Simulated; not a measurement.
# Single-point calculation of AlGa₃N₄

The run: single-point calculation of AlGa₃N₄ (P-43m, 8 atoms in the cell). Method and program: DFT r2SCAN, scalar-relativistic, plane waves, PAW, no spin polarisation.

The structure derives from a Materials Project entry. It belongs to a series of runs on one base structure; here: structure listed in a database for this formula (P-43m, No. 215).

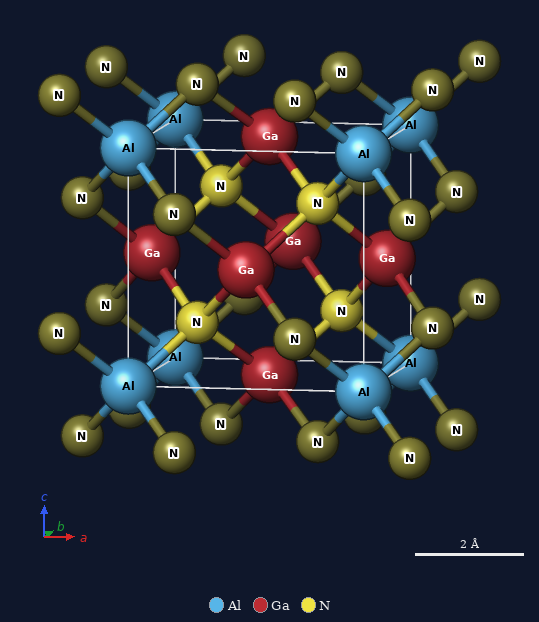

Figure 1. The structure as given in the input (ball-and-stick view of the cell of the calculation, seen slightly off an axis; neighbours outside the cell are drawn fainter). Near neighbours in the crystal (not all of them lie inside the picture): Al has 4 N at 1.89 Å; Ga has 4 N at 1.95 Å; N has 1 Al at 1.89 Å and 3 Ga at 1.95 Å.

## Input file
```yaml
crystal:
  lattice:
    - [4.47168536, 0.0, 0.0]
    - [0.0, 4.47168536, 0.0]
    - [0.0, 0.0, 4.47168536]
  atoms:
    - { symbol: Al, position: [0.0, 0.0, 0.0] }
    - { symbol: Ga, position: [0.5, 0.5, 0.0] }
    - { symbol: Ga, position: [0.5, 0.0, 0.5] }
    - { symbol: Ga, position: [0.0, 0.5, 0.5] }
    - { symbol: "N", position: [0.75571442, 0.75571442, 0.24428558] }
    - { symbol: "N", position: [0.75571442, 0.24428558, 0.75571442] }
    - { symbol: "N", position: [0.24428558, 0.75571442, 0.75571442] }
    - { symbol: "N", position: [0.24428558, 0.24428558, 0.24428558] }
basis:
  ecutwfc: 500
kpoints:
  mp_grid: { grid: [4, 4, 4] }
hamiltonian:
  xc: r2scan
scf:
  occupations: { method: gaussian, width: 0.1 }
  lower_state_search: "off"
output:
  forces: true
  stress: true
  eigenvalues: true
```

Run on 1 thread of Arm Neoverse V2, 24 GiB of memory available, shared host.

Launched with:
```bash
dft run input.yaml --threads 1 --pin off --max-ram 3072MiB --backend cpu --events-out ev --progress --plain --runs-dir out
```

## Log
```
Engine: dft, aarch64-unknown-linux-gnu
Pseudopotentials: kind: paw
Pseudopotential: Al, paw, valence charge 3, recommended cutoff 500 eV (meta_gga), Al.paw
Pseudopotential: Ga, paw, valence charge 13, recommended cutoff 500 eV (meta_gga), Ga.paw
Pseudopotential: N, paw, valence charge 5, recommended cutoff 500 eV (meta_gga), N.paw
Functional definition: r2SCAN
  parameter k0 = 0.174
  parameter k1 = 0.065
  parameter a1 = 4.9479
  exchange = r2scan_x(k0 = k0, k1 = k1, a1 = a1)
  correlation = r2scan_c
Crystal: 8 atoms, lattice volume = 89.416 Å³
Basis set: ecut = 500 eV, 2301 PW (Γ), exchange–correlation on 144×144×144 points (64 copies of the dense FFT grid, shifted against one another)
Bands: 39, of which v1, the nominal top of the filled ones, is band 31 counted from 1 (30 counted from 0)
Symmetry: 24 space group operations
Space group: P-43m (ITA 215), of the structure as read, at distance tolerance 4.5e-5 Å
k-points: 10 of 64 (time reversal used)
Non-local potential: Al, projectors of the file, l = 0: 2, l = 1: 2, l = 2: 1
Non-local potential: Ga, projectors of the file, l = 0: 2, l = 1: 2, l = 2: 3, l = 3: 1
Non-local potential: N, projectors of the file, l = 0: 2, l = 1: 2, l = 2: 1
PAW form: soft (Blöchl's): semilocal exchange-correlation on the pseudo side does not see the compensation charge
PAW frozen core: Al, regenerated for the run's functional (the file was generated under x = pbe(κ = 0.804, μ = 0.2195149727645171), c = pbe(β = 0.06672455060314922))
PAW frozen core: Ga, regenerated for the run's functional (the file was generated under x = pbe(κ = 0.804, μ = 0.2195149727645171), c = pbe(β = 0.06672455060314922))
PAW frozen core: N, regenerated for the run's functional (the file was generated under x = pbe(κ = 0.804, μ = 0.2195149727645171), c = pbe(β = 0.06672455060314922))
PAW one-centre angular grid: Al, 302 points (default); XC on 160 Gauss nodes
PAW one-centre angular grid: Ga, 590 points (default); XC on 160 Gauss nodes
PAW one-centre angular grid: N, 302 points (default); XC on 160 Gauss nodes
Initial density: superposition of atomic densities (neutral atoms: chi_scale 0, normalization atom), corrected by the library's trained network
Initial wavefunctions: pseudopotential atomic-orbital guess
Functional: x = r2scan, c = r2scan; τ floored in thin density (d = 2e-4 eV/Å³)
SCF iter   1: F=-13457.507570 eV  HF=-13457.385709 eV  |F-HF|=1.22e-1  |Δ(HF+E_count)|=         —  Δρ=1.11e-2  dr2=5.22e-2  dr2_τ=4.34e-1  ethr=1.77e-3  ⟨swp⟩=6.1  Hψ=1578  notcnv=0
preconditioner: auto → Resta (q_TF=auto, 2.567 Å⁻¹)  ε∞=4.2  [insulator: Δε(μ)=2.742 eV  Ē_g=17.247 eV  σ=0.100 eV  W_gap=1.00  n_scr=26 (ndim 8)  ℏωp=30.9 eV  f_vac=0.000  D(μ)=0.00/eV (n_scr^D=0)  ε∞_Penn≈4.2]
SCF iter   2: F=-13457.543095 eV  HF=-13457.549440 eV  |F-HF|=6.34e-3  |Δ(HF+E_count)|=   1.64e-1  Δρ=5.54e-3  dr2=1.91e-2  dr2_τ=4.62e-4  ethr=8.41e-5  ⟨swp⟩=2.0  Hψ=870  notcnv=0  defer=30
SCF iter   3: F=-13457.547242 eV  HF=-13457.547841 eV  |F-HF|=5.99e-4  |Δ(HF+E_count)|=   1.60e-3  Δρ=3.39e-3  dr2=4.89e-3  dr2_τ=2.16e-4  ethr=3.08e-5  ⟨swp⟩=2.8  Hψ=731  notcnv=0  defer=20
automatic band count: iteration 3 solves 38 bands in place of 39: the levels show a gap, and the empty bands left out lie too high to hold charge; the band table lists the bands solved (type scf.n_extra_bands for more)
SCF iter   4: F=-13457.547661 eV  HF=-13457.547639 eV  |F-HF|=2.20e-5  |Δ(HF+E_count)|=   2.03e-4  Δρ=3.13e-4  dr2=6.62e-5  dr2_τ=2.97e-5  ethr=7.88e-6  ⟨swp⟩=2.5  Hψ=713  notcnv=0  defer=20
SCF iter   5: F=-13457.547672 eV  HF=-13457.547667 eV  |F-HF|=5.39e-6  |Δ(HF+E_count)|=   2.83e-5  Δρ=1.43e-4  dr2=1.01e-5  dr2_τ=1.17e-6  ethr=1.07e-7  ⟨swp⟩=2.0  Hψ=640  notcnv=0  defer=20
SCF iter   6: F=-13457.547673 eV  HF=-13457.547674 eV  |F-HF|=7.72e-7  |Δ(HF+E_count)|=   6.68e-6  Δρ=3.81e-5  dr2=1.54e-6  dr2_τ=7.24e-8  ethr=1.63e-8  ⟨swp⟩=2.9  Hψ=651  notcnv=0  defer=20
SCF iter   7: F=-13457.547673 eV  HF=-13457.547673 eV  |F-HF|=6.20e-8  |Δ(HF+E_count)|=   1.74e-7  Δρ=1.17e-5  dr2=1.21e-7  dr2_τ=9.12e-9  ethr=2.49e-9  ⟨swp⟩=2.2  Hψ=613  notcnv=0  defer=20
SCF iter   8: F=-13457.547673 eV  HF=-13457.547673 eV  |F-HF|=2.71e-9  |Δ(HF+E_count)|=   1.31e-8  Δρ=3.22e-6  dr2=9.25e-9  dr2_τ=1.01e-10  ethr=1.61e-10  ⟨swp⟩=8.3  Hψ=1378  notcnv=0
SCF 1 converged in 8 iterations: F = -13457.547673 eV  dr2 = 9.25e-9
  greatest PAW one-centre occupation: 0.995 electrons in one spin orbital (limit 2), on the Ga atom at site 1 (counted from 0), in its partial waves of l = 2
SCF converged after 8 iterations
Free energy (F): -13457.547673 eV
Harris-Foulkes:  -13457.547673 eV  (|F-HF|=2.71e-9)
Internal energy: -13457.547673 eV  (E = F + TS)
E sigma→0 (E₀):  -13457.547673 eV
Fermi energy:    10.116697 eV
--- Per-component energies (eV) ---
  E_band       = -49.401784
  E_kinetic    = 900.990677
  E_local      = -6521.937365  (includes V_loc(G=0)·N_el)
  E_nonlocal   = 1483.422359
  E_hartree    = 2994.054282
  E_xc         = -463.868497
  E_vxc        = -549.664007  (∫ρ·V_xc dr)
  E_paw        = -7014.215104  (= ΣΔE_a)
  E_vpaw       = -1380.261357  (= ΣTr[D̂ρ^β])
  E_aug_tail   = -0.000041  (compensation charges beyond the density's cutoff)
  E_vtau       = 29.937161  (kinetic-family band-sum trace: ∫τ·v_τ [+ j·A + Jᵃ·Aᵃ] dr)
  E_ewald      = -4833.856408
  E_core_change = -2.137576  (= ΣΔE_core)
  E_smearing   = -0.000000  (= −TS)
  E_closure    = 0.000000  (closes the sum)
  Σ components = -13457.547673   (vs F -13457.547673, Δ=0.00e0)
--- Forces (eV/Å), atoms counted from 1 ---
  atom   1  Al    -0.00000000    -0.00000000     0.00000000
  atom   2  Ga    -0.00000000     0.00000000     0.00000000
  atom   3  Ga    -0.00000000     0.00000000     0.00000000
  atom   4  Ga    -0.00000000     0.00000000    -0.00000000
  atom   5  N     -0.04279353    -0.04279353     0.04279353
  atom   6  N     -0.04279353     0.04279353    -0.04279353
  atom   7  N      0.04279353    -0.04279353    -0.04279353
  atom   8  N      0.04279353     0.04279353     0.04279353
  max |Σ_I F_I| component: 5.55e-17 eV/Å
--- Stress (GPa, compression-positive) ---
       -0.847815      -0.000000       0.000000
       -0.000000      -0.847815      -0.000000
        0.000000      -0.000000      -0.847815
  P = ⅓ Tr σ = -0.8478 GPa (-8.478 kbar)
--- Band table (eV; the first three rows and the last of 10) ---
  k-point 0: bands = ["-7.7334", "-6.3939", "-6.3939", "-6.3939", "-4.8467", "-4.8467", "-4.8467", "-4.8459", "-4.7427", "-4.7427", "-4.6263", "-4.6263", "-4.6263", "-4.5796", "-4.5796", "-4.5141", "-3.3069", "-3.3069", "-3.3069", "2.6351", "2.6351", "3.3803", "6.1946", "6.1946", "6.1946", "6.2248", "6.2248", "6.2248", "8.7210", "8.7210", "8.7210", "11.5085", "12.6508", "12.6508", "12.6508", "15.8628", "15.8628", "17.9526"]
  k-point 1: bands = ["-7.4942", "-6.5093", "-6.3986", "-6.3986", "-4.8397", "-4.8366", "-4.8366", "-4.7822", "-4.7316", "-4.7179", "-4.6872", "-4.6872", "-4.6211", "-4.6032", "-4.5795", "-4.5344", "-3.8096", "-3.1988", "-3.1988", "2.8964", "3.1609", "3.8470", "5.6048", "5.7195", "5.7195", "5.7530", "6.5230", "6.5230", "7.4132", "8.3089", "8.3089", "12.8709", "13.3380", "13.8742", "13.8742", "16.3139", "16.8851", "18.4288"]
  k-point 2: bands = ["-7.0127", "-6.8603", "-6.4034", "-6.4034", "-4.7975", "-4.7975", "-4.7872", "-4.7718", "-4.7718", "-4.7299", "-4.7126", "-4.6905", "-4.5956", "-4.5918", "-4.5652", "-4.4923", "-4.4477", "-3.0936", "-3.0936", "3.3026", "3.5863", "4.8824", "4.9229", "5.3078", "5.3078", "5.3688", "5.8485", "7.2040", "7.2040", "7.5206", "7.5206", "14.1506", "14.2630", "15.5034", "15.5034", "17.1267", "17.2241", "18.1322"]
  k-point 9: bands = ["-6.7721", "-6.5701", "-6.5701", "-6.5701", "-4.8487", "-4.8487", "-4.8487", "-4.7796", "-4.7796", "-4.6550", "-4.6550", "-4.6550", "-4.5492", "-4.5492", "-4.5492", "-3.7904", "-3.7904", "-3.7904", "-3.3289", "1.7721", "1.7721", "1.7721", "2.3626", "7.6717", "7.6717", "7.6717", "7.9777", "7.9777", "8.0406", "8.0406", "8.0406", "14.2761", "14.2761", "14.2761", "15.6139", "18.4924", "18.4924", "18.4924"]
```

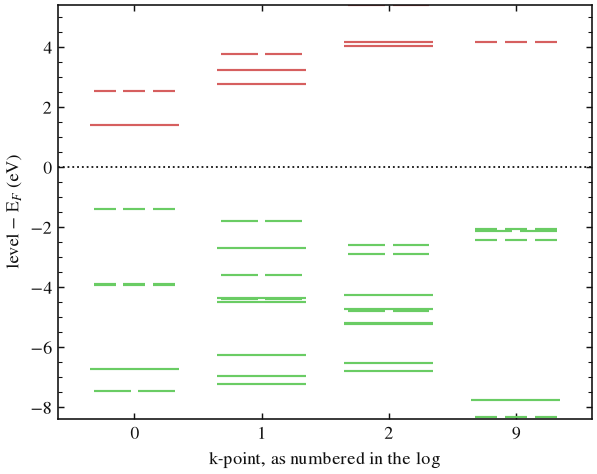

Figure 2. Kohn–Sham levels near the Fermi level (dotted) at the few k-points that the log prints; levels within 0.02 eV of each other stand side by side. Among these points the highest filled and lowest empty levels are 2.79 eV apart, which is the gap on the mesh.

## Results in brief

```json
{"quantity": "outcome", "value": "converged"}
{"quantity": "space group (tolerance 0.01 Å)", "value": "P-43m (215)"}
{"quantity": "electrons treated", "value": "62"}
{"quantity": "free energy", "value": "−13457.5477 eV"}
{"quantity": "Fermi energy", "value": "10.117 eV"}
{"quantity": "gap on the k-point mesh", "value": "2.79 eV"}
{"quantity": "pressure", "value": "−0.85 GPa"}
{"quantity": "largest force (length of the vector)", "value": "0.074 eV/Å"}
{"quantity": "wall time", "value": "8.1 s"}
{"quantity": "peak memory", "value": "0.5 GiB"}
```
